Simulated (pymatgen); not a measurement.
# Li₃GaF₆: X-ray and neutron lines compared

Li₃GaF₆, cubic, space group Fm3̄m (No. 225), with a = 7.703 Å (computed by DFT). The two patterns below are simulations from the same structure, for Cu Kα radiation (1.5418 Å) and neutrons of 1.5402 Å (without magnetic scattering). The axis Q = 4π sin θ/λ doesn’t depend on the wavelength, so lines of the same planes stand at the same place.

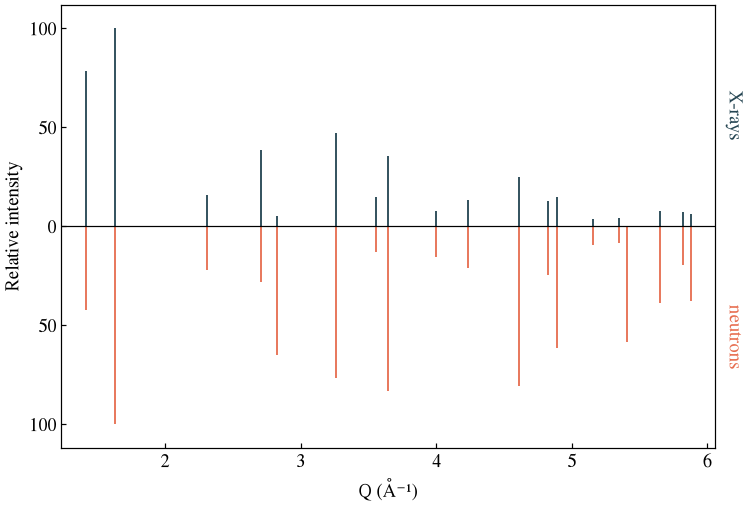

(200), at d = 3.851 Å, is the strongest line with both in the range shown. (222) goes from 5 % with X-rays to 65 % with neutrons. (111) goes from 79 % with X-rays to 42 % with neutrons. X-rays scatter from electrons, so Ga with 31 of them outweighs Li with 3, and the atoms' scattering falls off towards high Q. Neutrons scatter from nuclei, without such a fall-off, and with scattering lengths that have nothing to do with the number of electrons: 7.3 fm for Ga, 5.7 fm for F and −1.9 fm for Li. The negative sign of Li means a phase opposite to that of the other nuclei. The X-ray pattern was computed with the atoms at rest, the neutron pattern with B factors of 0.3 to 0.4 Å². Both patterns are scaled to their strongest line in the range shown; lines under about 0.5 % are missing. The structure is taken as given: this run doesn't tell whether it is the form that the compound takes at room conditions.

Wall times of the underlying runs (pymatgen, Li3GaF6), all on 1 thread of Arm Neoverse V1, shared host:

| run | wall time |
| --- | --- |
| X-ray powder pattern | 1.6 s |
| neutron powder pattern | 1.6 s |
